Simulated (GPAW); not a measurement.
Consider MgO (Periclase, Fm-3m).

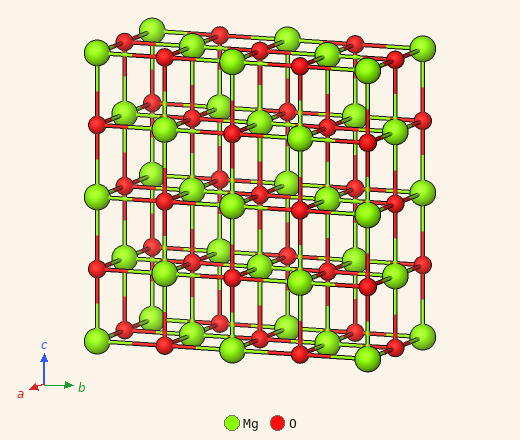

The structure (magnesium green, oxygen red). 1×2×2 conventional cells are drawn. Some periodic images of atoms are drawn too.

```
Mg O
1.0
     0.00000    2.10850    2.10850
     2.10850    0.00000    2.10850
     2.10850    2.10850    0.00000
Mg O
1 1
Direct
  0.00000 0.00000 0.00000
  0.50000 0.50000 0.50000
```

Absorber: atom 2, with 6 Mg at 2.11 Å (octahedral, site symmetry m-3m). Method: GPAW, PBE, full core hole (charged cell), 16-atom cell with 6.0 Å between holes, 5×5×5 k points, dipole transitions, Gaussian full width 0.9 eV up to 4 eV, rising linearly to 3.5 eV at 25 eV.

The database entry behind the starting cell differs from later determinations by our own check (about 0.1 % long), so it need not match the best structure at ambient conditions.

**Question.** What does the O K edge look like?

Main maxima up to 24 eV above the zero (height): 4.7 eV (2.69), 6.9 eV (3.42), 13.1 eV (1.15) and 23.5 eV (1.47). A K edge sees empty p states on the absorber. The total-energy difference plus the lowest empty eigenvalue puts the zero at 540.11 eV. One term is added: -8.91 eV, since the hole is spin-paired here and a spin-polarised one costs that much less in the free atom (computed apart). The photon energy is then 531.20 eV. The functional and the charged cell's background leave an error of a few eV in such absolute values.

The O K spectrum (energy from the lowest empty level; intensity scaled to a mean of 1 over the first 20 eV):

```
E (eV)  intensity
  -2.0       0.00
  -0.5       0.00
   1.0       0.10
   2.5       0.55
   4.0       2.32
   5.5       2.41
   7.0       3.40
   8.5       0.44
  10.0       0.23
  11.5       0.53
  13.0       1.14
  14.5       0.87
  16.0       0.48
  17.5       0.47
  19.0       0.47
  20.5       0.64
  22.0       1.15
  23.5       1.47
  25.0       1.15
  26.5       0.62
  28.0       0.41
  29.5       0.43
```

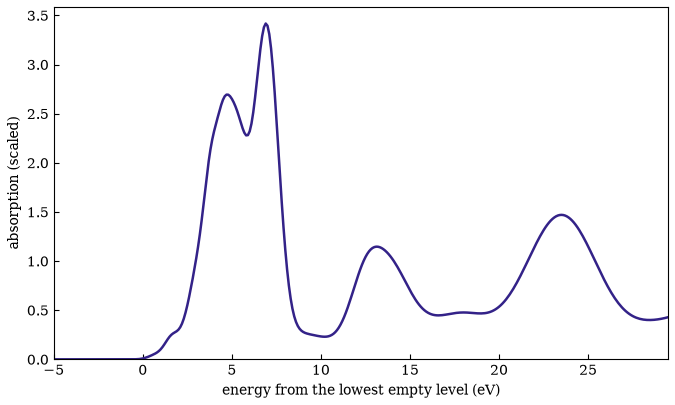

The O K edge.

The holes are only 6.0 Å apart, so the shape is probably not converged with cell size; no larger cell was run here. The mesh is coarse (0.26 Å⁻¹ between points), so small maxima may be mesh ripples. Lifetime broadening is put in by hand, and intensities beyond about 20 eV depend on it and on the partial waves. The structure is a published determination, not relaxed.

Wall times of the underlying runs (GPAW, PBE, MgO, cutoff 500 eV), all on 1 thread of Arm Neoverse V2, shared host:

| run | atoms | k-mesh | spectrum's k-mesh | empty bands | core hole | wall time |
| --- | --- | --- | --- | --- | --- | --- |
| SCF | 2 | 10×10×10 | – | – | – | 5.1 s |
| core-level spectrum | 16 | 4×4×4 | 5×5×5 | 92 | FCH | 3.7 min |

[Banner, clock and machine lines of the logs are left out without a mark of their own.]

[Logs are printed without paths, hosts, clocks, repeated set-up lines and the standing remarks that a program may print on its own settings, such as how far it seeks lower states.]

[Hosts, paths, dates, database ids (printed as entryN), source tags and the programs' standing remarks are cut or masked in the printed files.]

[Lists of maxima count a maximum above −3 eV only where it reaches 4 % of the highest in the window and stands out from its surroundings by 2 % of it (1.5 % where it reaches 55 %); shoulders and weaker maxima are passed over, and of the rest the first, up to two pre-edge ones and the few strongest are named.]
